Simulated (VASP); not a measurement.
# Te2Pt (Moncheite) with PBE + D3(BJ): from relaxation to properties, part 3 of 4

Aim: relax Te2Pt (Moncheite) with PBE + D3(BJ), compute its properties on that cell and hold them against experiment. The start is a cell from a database of measured crystal structures.

VASP 6.6.1, plane waves and PAW; the level of theory is named at each step.

So far. Step 3 (Single point with fields (PBE + D3(BJ))): In this run the pressure is 0.05 GPa, small enough to go on. Step 4 (Bands along the symmetry lines (PBE + D3(BJ))): There is no gap at this level. The relaxed cell has a = 4.046, c = 5.124 Å (conventional setting).

The database entry behind the starting cell differs from later determinations by our own check (about 0.4 % short, ideal inner coordinate), so it need not match the best structure at ambient conditions.

## 5. Total and projected DOS (PBE + D3(BJ))

Level of this step: PBE with D3(BJ); plane waves and PAW (Te, Pt) (VASP).

Here the states are counted by energy and projected on the atoms. The mesh is finer than in the run before.

File INCAR:

```
SYSTEM = Te2Pt
PREC = Accurate
ENCUT = 400
EDIFF = 1E-06
NELM = 100
ISMEAR = -5
SIGMA = 0.05
LREAL = .FALSE.
ALGO = Normal
GGA = PE
IVDW = 12
NBANDS = 24
LORBIT = 11
LWAVE = .FALSE.
LCHARG = .FALSE.
KPAR = 2
NEDOS = 2001
```

File POSCAR:

```
Te2Pt
1.0
    4.0457316313      0.0000000000      0.0000000000
   -2.0228658157      3.5037063697      0.0000000000
    0.0000000000      0.0000000000      5.1244101219
Te Pt
2 1
Direct
    0.3333333333      0.6666666667      0.2653140221
    0.6666666667      0.3333333333      0.7346859779
    0.0000000000      0.0000000000      0.0000000000
```

File KPOINTS:

```
Automatic mesh
0
Gamma
8 8 6
0 0 0
```

PAW data sets: Te and Pt (PBE family, release 64).

Run with:

```sh
$ mpirun -np 2 vasp_std
```

The program printed:

```text
[... set-up lines as in an earlier step ...]
 entering main loop
       N       E                     dE             d eps       ncg     rms          rms(c)
DAV:   1     0.787922481824E+02    0.78792E+02   -0.76847E+03  2480   0.625E+02
DAV:   2    -0.105221427646E+02   -0.89314E+02   -0.85367E+02  2936   0.143E+02
DAV:   3    -0.138540468016E+02   -0.33319E+01   -0.33139E+01  3056   0.263E+01
DAV:   4    -0.138944182078E+02   -0.40371E-01   -0.40342E-01  2800   0.333E+00
DAV:   5    -0.138953603252E+02   -0.94212E-03   -0.94133E-03  3112   0.486E-01    0.131E+01
DAV:   6    -0.136611996925E+02    0.23416E+00   -0.16920E+00  2632   0.887E+00    0.852E+00
DAV:   7    -0.135465413497E+02    0.11466E+00   -0.39814E-01  2504   0.488E+00    0.399E+00
DAV:   8    -0.135222653995E+02    0.24276E-01   -0.67500E-02  3088   0.175E+00    0.746E-01
DAV:   9    -0.135228871523E+02   -0.62175E-03   -0.41425E-03  2832   0.375E-01    0.313E-01
DAV:  10    -0.135230852873E+02   -0.19814E-03   -0.43890E-04  2960   0.108E-01    0.597E-02
DAV:  11    -0.135230972851E+02   -0.11998E-04   -0.61824E-05  2936   0.325E-02    0.399E-02
DAV:  12    -0.135230894697E+02    0.78155E-05   -0.26888E-06  2984   0.870E-03    0.201E-02
DAV:  13    -0.135230717394E+02    0.17730E-04   -0.25188E-06  2832   0.779E-03    0.595E-03
DAV:  14    -0.135230672623E+02    0.44771E-05   -0.19098E-07  1712   0.237E-03    0.158E-03
DAV:  15    -0.135230663218E+02    0.94045E-06   -0.40098E-08  1560   0.991E-04
   1 F= -.15215772E+02 E0= -.15215772E+02  d E =0.000000E+00
 -----------------------------------------------------------------------------
|                                                                             |
|           W    W    AA    RRRRR   N    N  II  N    N   GGGG   !!!           |
|           W    W   A  A   R    R  NN   N  II  NN   N  G    G  !!!           |
|           W    W  A    A  R    R  N N  N  II  N N  N  G       !!!           |
|           W WW W  AAAAAA  RRRRR   N  N N  II  N  N N  G  GGG   !            |
|           WW  WW  A    A  R   R   N   NN  II  N   NN  G    G                |
|           W    W  A    A  R    R  N    N  II  N    N   GGGG   !!!           |
|                                                                             |
|     Tetrahedron method does not include variations of the Fermi             |
|     occupations, so forces and stress will be inaccurate. We suggest        |
|     using a different smearing scheme ISMEAR = 1 or 2 for metals in         |
|     relaxations.                                                            |
|                                                                             |
 -----------------------------------------------------------------------------
```

Wall time 13 s (2 MPI ranks of AMD EPYC 9R45, shared host); peak memory 0.37 GiB; 25 s of CPU time.

Parts of OUTCAR (step 5):

```text
   k-points           NKPTS =     50   k-points in BZ     NKDIM =     50   number of bands    NBANDS=     24

   NELECT =      22.0000    total number of electrons

 E-fermi :   8.8717

 k-point     1 :       0.0000    0.0000    0.0000
  band No.  band energies     occupation
    ...
      6       5.0928      2.00000
      7       5.0928      2.00000
      8       6.1474      2.00000
      9       8.3430      2.00000
     10       8.3430      2.00000
     11       9.6449     -0.21902
     12       9.6449      0.00000
     13      10.4292      0.00000
     14      11.4361      0.00000
     15      13.0319      0.00000
    ...

 Edisp (eV)   -1.69271

  Total       0.10848     0.10848    -0.18615    -0.00000     0.00000    -0.00000
  in kB       2.39282     2.39282    -4.10586    -0.00000     0.00000    -0.00000
  external pressure =        0.23 kB  Pullay stress =        0.00 kB

 POSITION                                       TOTAL-FORCE (eV/Angst)
 -----------------------------------------------------------------------------------
     -0.00000      2.33580      1.35958         0.000000     -0.000000      0.023467
      2.02287      1.16790      3.76483        -0.000000      0.000000     -0.023467
      0.00000      0.00000      0.00000        -0.000000      0.000000      0.000000
 -----------------------------------------------------------------------------------
    total drift:                                0.000000     -0.000000     -0.000000

  FREE ENERGIE OF THE ION-ELECTRON SYSTEM (eV)
  ---------------------------------------------------
  free  energy   TOTEN  =       -15.2157719953 eV

  energy  without entropy=      -15.2157719953  energy(sigma->0) =      -15.21577200

[... 6 parts as in an earlier step ...]

[... 10 further parts left out ...]
```

With tetrahedra the forces and stress of a metal are not exact derivatives of the energy.

Numbers from this step:

| Property | Result |
| --- | --- |
| SCF cycles | 15 |
| irreducible k-points | 50 |
| free energy (TOTEN) | -15.22 eV |
| Fermi energy | 8.872 eV |
| pressure | 0.02266 GPa |
| DOS at the Fermi level | 1.010 states/eV/cell |

The density of states has structure finer than the step of the table below, so its rows give means over 2 eV, whole bins alone (the curve runs from -12.0 to 6.55 eV). Peaks (eV: height): total -5.5: 6.03, -5.3: 5.48, -4.0: 7.57, -3.4: 11.7; Pt d -5.5: 3.12, -4.0: 5.12, -3.6: 3.79, -3.4: 9.38; Te p -6.5: 1.30, -5.5: 1.21, -5.3: 1.14, 1.9: 0.991; Te s -11.7: 3.51; Pt s -6.5: 0.841, -5.2: 0.168, -3.4: 0.332, 3.7: 0.487.

States under -12.0 eV and over 6.5 eV are left out. Table of density of states by energy, zero at the Fermi level; means over each step; values in states/eV/cell:

| energy (eV) | total | Pt d | Te p | Te s | Pt s | Te d |
| --- | --- | --- | --- | --- | --- | --- |
| -10 | 0.0459 | 0.00171 | 3.6e-4 | 0.0317 | 2.5e-4 | 2.3e-5 |
| -8 | 0.0192 | 0.00253 | 0.00489 | 2.7e-4 | 0.00309 | 5.9e-5 |
| -6 | 2.87 | 1.02 | 0.655 | 0.0430 | 0.163 | 0.0167 |
| -4 | 3.56 | 2.24 | 0.390 | 0.0547 | 0.0910 | 0.0298 |
| -2 | 2.33 | 0.735 | 0.670 | 0.0417 | 0.0265 | 0.0211 |
| 0 | 1.19 | 0.308 | 0.389 | 0.0459 | 0.0134 | 0.0233 |
| 2 | 1.19 | 0.271 | 0.478 | 0.0256 | 0.0171 | 0.0227 |
| 4 | 1.42 | 0.0811 | 0.218 | 0.0388 | 0.206 | 0.142 |

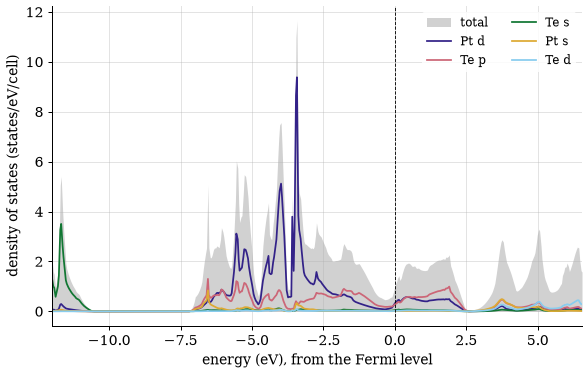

Density of states against energy.

The finer mesh and the other smearing move the Fermi level by +0.04 eV from the 6×6×4 run, a small shift, which tests the Fermi level alone. Of the states within 0.3 eV of the Fermi level, the largest shares in the PAW spheres are Te p 30 % and Pt d 29 %. The rest lies in smaller channels or between the spheres.

## 6. Vibrations at Γ (PBE + D3(BJ))

Zone-centre modes test whether the atoms sit at a minimum within this cell. IBRION = 6 takes the force constants from differences of forces between displaced cells, so the forces must be tight.

File INCAR:

```
SYSTEM = Te2Pt
PREC = Accurate
ENCUT = 400
EDIFF = 1E-08
NELM = 100
ISMEAR = 1
SIGMA = 0.2
LREAL = .FALSE.
ALGO = Normal
GGA = PE
IVDW = 12
NBANDS = 17
LORBIT = 11
LWAVE = .FALSE.
LCHARG = .FALSE.
KPAR = 2
IBRION = 6
NFREE = 2
POTIM = 0.015
ISIF = 2
NSW = 1
```

POSCAR is that of step 5.

File KPOINTS:

```
Automatic mesh
0
Gamma
11 11 8
0 0 0
```

Run with:

```sh
$ mpirun -np 2 vasp_std
```

The program printed:

```text
[... set-up lines as in an earlier step ...]
 entering main loop
       N       E                     dE             d eps       ncg     rms          rms(c)
DAV:   1     0.862700160602E+02    0.86270E+02   -0.80419E+03  3804   0.884E+02
DAV:   2    -0.104929386194E+02   -0.96763E+02   -0.94338E+02  4802   0.179E+02
DAV:   3    -0.138485568093E+02   -0.33556E+01   -0.33287E+01  4437   0.345E+01
DAV:   4    -0.138909569511E+02   -0.42400E-01   -0.42389E-01  5267   0.423E+00
DAV:   5    -0.138915945053E+02   -0.63755E-03   -0.63754E-03  4619   0.415E-01    0.131E+01
DAV:   6    -0.136415742242E+02    0.25002E+00   -0.21469E+00  3897   0.124E+01    0.873E+00
DAV:   7    -0.135420762311E+02    0.99498E-01   -0.54132E-01  3845   0.697E+00    0.383E+00
DAV:   8    -0.135171815678E+02    0.24895E-01   -0.72160E-02  4133   0.222E+00    0.899E-01
DAV:   9    -0.135161112942E+02    0.10703E-02   -0.73944E-03  4226   0.706E-01    0.384E-01
DAV:  10    -0.135161756665E+02   -0.64372E-04   -0.10847E-03  4334   0.210E-01    0.782E-02
DAV:  11    -0.135161636744E+02    0.11992E-04   -0.12943E-04  4420   0.788E-02    0.558E-02
DAV:  12    -0.135161662601E+02   -0.25858E-05   -0.77291E-06  4590   0.174E-02    0.359E-02
DAV:  13    -0.135161665038E+02   -0.24361E-06   -0.45976E-06  3883   0.153E-02    0.752E-03
DAV:  14    -0.135161660168E+02    0.48696E-06   -0.14963E-06  4704   0.915E-03    0.942E-04
DAV:  15    -0.135161660884E+02   -0.71639E-07   -0.10015E-07  4020   0.202E-03    0.551E-04
DAV:  16    -0.135161660824E+02    0.59990E-08   -0.35685E-09  3435   0.431E-04
   1 F= -.15208872E+02 E0= -.15208139E+02  d E =-.219695E-02
 Found     4 degrees of freedom:
 Finite differences POTIM= 0.01500 DOF=   4
 bond charge predicted
       N       E                     dE             d eps       ncg     rms          rms(c)
DAV:   1    -0.135153406151E+02    0.82547E-03   -0.90875E-02 16570   0.160E+00    0.916E-02
DAV:   2    -0.135155390709E+02   -0.19846E-03   -0.22267E-03 19625   0.280E-01    0.355E-02
DAV:   3    -0.135155415404E+02   -0.24695E-05   -0.21906E-05 20430   0.329E-02    0.203E-02
DAV:   4    -0.135155425014E+02   -0.96108E-06   -0.19342E-06 20587   0.957E-03    0.460E-03
DAV:   5    -0.135155425402E+02   -0.38713E-07   -0.18381E-07 20571   0.312E-03    0.222E-03
DAV:   6    -0.135155425382E+02    0.19259E-08   -0.40791E-08 18834   0.157E-03
   2 F= -.15208249E+02 E0= -.15207523E+02  d E =-.217923E-02
[...]
3 F= -.15208249E+02 E0= -.15207523E+02  d E =-.217924E-02
[...]
4 F= -.15208794E+02 E0= -.15208141E+02  d E =-.196171E-02
[...]
5 F= -.15207098E+02 E0= -.15206305E+02  d E =-.237868E-02
[...]
6 F= -.15207535E+02 E0= -.15206804E+02  d E =-.219485E-02
[...]
7 F= -.15207535E+02 E0= -.15206804E+02  d E =-.219486E-02
[...]
8 F= -.15207678E+02 E0= -.15206944E+02  d E =-.220132E-02
 Finite differences progress:
  Degree of freedom:   4/  4
  Displacement:        1/  2
  Total:               7/  8
 bond charge predicted
       N       E                     dE             d eps       ncg     rms          rms(c)
DAV:   1    -0.135096143263E+02    0.53584E-02   -0.49500E+00  3747   0.114E+01    0.439E-01
DAV:   2    -0.135155814501E+02   -0.59671E-02   -0.59439E-02  4042   0.168E+00    0.179E-01
DAV:   3    -0.135151974891E+02    0.38396E-03   -0.14523E-03  4732   0.249E-01    0.122E-01
DAV:   4    -0.135149803437E+02    0.21715E-03   -0.11981E-03  4053   0.184E-01    0.325E-02
DAV:   5    -0.135149744506E+02    0.58930E-05   -0.46136E-05  4221   0.528E-02    0.164E-02
DAV:   6    -0.135149724066E+02    0.20440E-05   -0.17191E-05  4203   0.250E-02    0.115E-02
DAV:   7    -0.135149728184E+02   -0.41180E-06   -0.12513E-06  4553   0.799E-03    0.194E-03
DAV:   8    -0.135149727528E+02    0.65568E-07   -0.42967E-07  4043   0.360E-03    0.100E-03
DAV:   9    -0.135149727594E+02   -0.65511E-08   -0.35019E-08  4543   0.107E-03
   9 F= -.15207678E+02 E0= -.15206944E+02  d E =-.220132E-02
 Finite differences progress:
  Degree of freedom:   4/  4
  Displacement:        2/  2
  Total:               8/  8
```

Wall time 3.5 min (2 MPI ranks); peak memory 1.4 GiB; 7 min of CPU time.

Parts of OUTCAR (step 6):

```text
   k-points           NKPTS =    110   k-points in BZ     NKDIM =    110   number of bands    NBANDS=     17

   NELECT =      22.0000    total number of electrons

 Edisp (eV)   -1.69270

 E-fermi :   8.7997

 k-point     1 :       0.0000    0.0000    0.0000
  band No.  band energies     occupation
    ...
      6       5.1103      2.00000
      7       5.1103      2.00000
      8       6.1613      2.00000
      9       8.3402      2.00545
     10       8.3402      2.00545
     11       9.6465     -0.00000
     12       9.6465     -0.00000
     13      10.4196     -0.00000
     14      11.4349     -0.00000
     15      13.0356      0.00000
    ...

 Edisp (eV)   -1.69270

  Total       0.07355     0.07355    -0.17717    -0.00000     0.00000    -0.00000
  in kB       1.62227     1.62227    -3.90777    -0.00000     0.00000    -0.00000
  external pressure =       -0.22 kB  Pullay stress =        0.00 kB

 POSITION                                       TOTAL-FORCE (eV/Angst)
 -----------------------------------------------------------------------------------
     -0.00000      2.33580      1.35958        -0.000000     -0.000000     -0.021409
      2.02287      1.16790      3.76483        -0.000000      0.000000     -0.137883
      0.00000      0.00000     -0.01500         0.000000      0.000000      0.159292
 -----------------------------------------------------------------------------------
    total drift:                                0.000000      0.000000     -0.000019

  FREE ENERGIE OF THE ION-ELECTRON SYSTEM (eV)
  ---------------------------------------------------
  free  energy   TOTEN  =       -15.2076776542 eV

  energy  without entropy=      -15.2054763305  energy(sigma->0) =      -15.20694388

 Eigenvectors and eigenvalues of the dynamical matrix
 ----------------------------------------------------

   1 f  =    5.123793 THz    32.193738 2PiTHz  170.911321 cm-1    21.190294 meV
             X         Y         Z           dx          dy          dz
     -0.000000  2.335804  1.359578     0.106960   -0.452848    0.000000
      2.022866  1.167902  3.764832     0.106960   -0.452848    0.000000
      0.000000  0.000000  0.000000    -0.173087    0.732814    0.000000

   2 f  =    5.123793 THz    32.193738 2PiTHz  170.911321 cm-1    21.190294 meV
             X         Y         Z           dx          dy          dz
     -0.000000  2.335804  1.359578     0.452848    0.106960    0.000000
      2.022866  1.167902  3.764832     0.452848    0.106960   -0.000000
      0.000000  0.000000  0.000000    -0.732814   -0.173087    0.000000

   3 f  =    4.845394 THz    30.444508 2PiTHz  161.624943 cm-1    20.038930 meV
             X         Y         Z           dx          dy          dz
     -0.000000  2.335804  1.359578    -0.000000    0.000000   -0.465477
      2.022866  1.167902  3.764832    -0.000000    0.000000   -0.465477
      0.000000  0.000000  0.000000     0.000000    0.000000    0.752769

   4 f  =    4.620389 THz    29.030758 2PiTHz  154.119575 cm-1    19.108383 meV
             X         Y         Z           dx          dy          dz
     -0.000000  2.335804  1.359578    -0.000000   -0.000000    0.707107
      2.022866  1.167902  3.764832    -0.000000    0.000000   -0.707107
      0.000000  0.000000  0.000000     0.000000    0.000000    0.000000

   5 f  =    3.134764 THz    19.696300 2PiTHz  104.564456 cm-1    12.964334 meV
             X         Y         Z           dx          dy          dz
     -0.000000  2.335804  1.359578    -0.162539    0.688172    0.000000
      2.022866  1.167902  3.764832     0.162539   -0.688172   -0.000000
      0.000000  0.000000  0.000000     0.000000    0.000000    0.000000

   6 f  =    3.134764 THz    19.696300 2PiTHz  104.564456 cm-1    12.964334 meV
             X         Y         Z           dx          dy          dz
     -0.000000  2.335804  1.359578     0.688172    0.162539    0.000000
      2.022866  1.167902  3.764832    -0.688172   -0.162539   -0.000000
      0.000000  0.000000  0.000000     0.000000    0.000000    0.000000

   7 f/i=    0.000473 THz     0.002971 2PiTHz    0.015773 cm-1     0.001956 meV
             X         Y         Z           dx          dy          dz
     -0.000000  2.335804  1.359578    -0.000000    0.000000   -0.532288
      2.022866  1.167902  3.764832    -0.000000    0.000000   -0.532288
      0.000000  0.000000  0.000000     0.000000    0.000000   -0.658284

   8 f/i=    0.001124 THz     0.007062 2PiTHz    0.037490 cm-1     0.004648 meV
             X         Y         Z           dx          dy          dz
     -0.000000  2.335804  1.359578     0.155421   -0.509247    0.000000
      2.022866  1.167902  3.764832     0.155421   -0.509247   -0.000000
      0.000000  0.000000  0.000000     0.192088   -0.629386    0.000000

   9 f/i=    0.001124 THz     0.007062 2PiTHz    0.037490 cm-1     0.004648 meV
             X         Y         Z           dx          dy          dz
     -0.000000  2.335804  1.359578     0.509247    0.155421   -0.000000
      2.022866  1.167902  3.764832     0.509247    0.155421    0.000000
      0.000000  0.000000  0.000000     0.629386    0.192088    0.000000

 ELASTIC MODULI CONTR FROM IONIC RELAXATION (kBar)
 Direction    XX          YY          ZZ          XY          YZ          ZX
 --------------------------------------------------------------------------------
 XX        -385.2051   -228.8726   -328.1622      0.0000    146.6628     -0.0000
 YY        -228.8726   -385.2051   -328.1622      0.0000   -146.6628      0.0000
 ZZ        -328.1622   -328.1622   -350.7388      0.0000     -0.0000      0.0000
 XY           0.0000      0.0000      0.0000    -78.1662      0.0000    146.6628
 YZ         146.6628   -146.6628     -0.0000      0.0000   -275.1825      0.0000
 ZX          -0.0000      0.0000      0.0000    146.6628      0.0000   -275.1825
 --------------------------------------------------------------------------------

[... 6 parts as in an earlier step ...]

[... 10 further parts left out ...]
```

CONTCAR:

```
Te2Pt
   1.00000000000000
     4.0457316312999998    0.0000000000000000    0.0000000000000000
    -2.0228658156999999    3.5037063697000002    0.0000000000000000
     0.0000000000000000    0.0000000000000000    5.1244101218999996
  Te              Pt
     2     1
Direct
     0.3333333332999970    0.6666666667000030    0.2653140221000001
     0.6666666667000030    0.3333333332999970    0.7346859778999999
     0.0000000000000000    0.0000000000000000   -0.0029271661797511
```

The last energy, forces, stress and levels in OUTCAR belong to the last displaced cell, not to the cell of POSCAR.

This step gave:

- bands: 17
- irreducible k-points: 110
- pressure of the cell: -0.02853 GPa
- largest force of the cell: 0.05720 eV/Å

Modes at Γ, with each element's share of the kinetic energy:

| mode | frequency (cm⁻¹) | symmetry | Te % | Pt % |
| --- | --- | --- | --- | --- |
| 1 | 0.0 | acoustic | 57 | 43 |
| 2 | 0.0 | acoustic | 57 | 43 |
| 3 | 0.0 | acoustic | 57 | 43 |
| 4 | 104.6 | Eg | 100 | 0 |
| 5 | 104.6 | Eg | 100 | 0 |
| 6 | 154.1 | A1g | 100 | 0 |
| 7 | 161.6 | A2u | 43 | 57 |
| 8 | 170.9 | Eu | 43 | 57 |
| 9 | 170.9 | Eu | 43 | 57 |

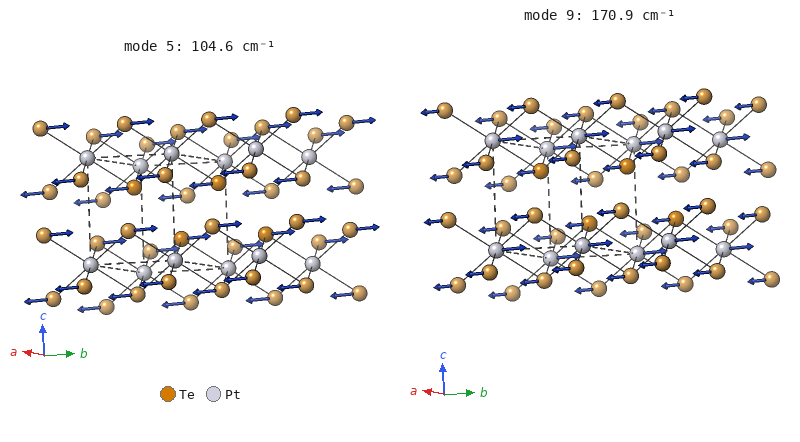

Displacement patterns of modes 5 and 9 at Γ; arrows are exaggerated. 1×2×1 cells are drawn. Some periodic images of atoms are drawn too.

The three acoustic modes come out at zero, and all others are real. By the characters of their eigenvectors the optical modes sort into (cm⁻¹) Raman active: Eg 105, A1g 154; infrared active: A2u 162, Eu 171. With a centre of inversion no mode is active in both.

[end of part 3 of 4]

[Lines on the potential files, build, host, timing and source positions are cut from VASP's logs without a mark.]

[Logs are printed without paths, hosts, clocks, repeated set-up lines and the standing remarks that a program may print on its own settings, such as how far it seeks lower states.]

[Hosts, paths, dates, database ids (printed as entryN), source tags and the programs' standing remarks are cut or masked in the printed files.]

[A measured line is paired with the nearest computed mode of its activity, which favours agreement.]

[In band tables of VASP the shares of atoms and orbitals are scaled to a sum of 1 inside the atoms' spheres.]
